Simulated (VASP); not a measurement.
# Spin-resolved density of states of MnAl₂O₄

MnAl₂O₄, cubic, space group Fd3̄m (No. 227), a = 8.195 Å. Calculated in VASP with the r²SCAN functional (6 × 6 × 6 k-points). Moments: Mn 4.5 μB, all in one direction; whether another order lies lower isn't shown here. The curves are smoothed (Gaussian, σ = 0.1 eV). Projections count the spheres around the atoms.

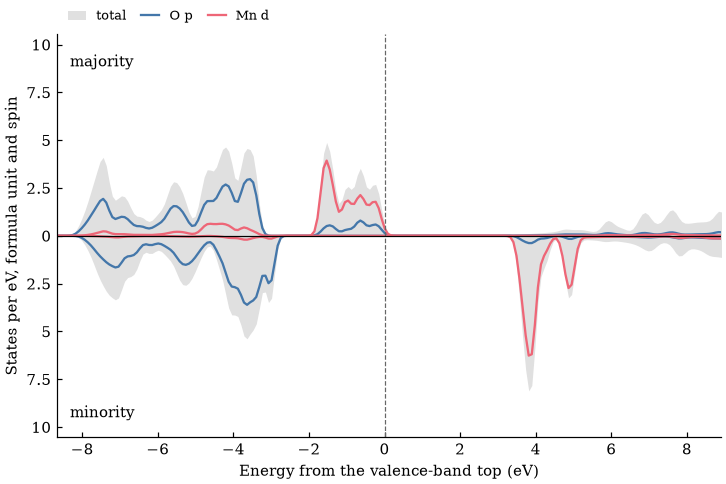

Filled majority states outnumber filled minority ones by 5.00 per formula unit: that is the net spin moment in μB. The gap is 2.5 eV wide, both spins counted. Averaged over filled and empty states, the Mn d states of the two spins are centred at −1.6 and 3.8 eV, an exchange splitting of 5.4 eV.

r²SCAN as a rule gives too small a gap.

Cost of the run (VASP, SCF and DOS, r2SCAN, spin-polarised, MnAl2O4, 14 atoms, k-mesh 6×6×6, cutoff 520 eV): 3.1 min of wall time on 8 MPI ranks of AMD EPYC 9R45 (Zen 5), shared host.
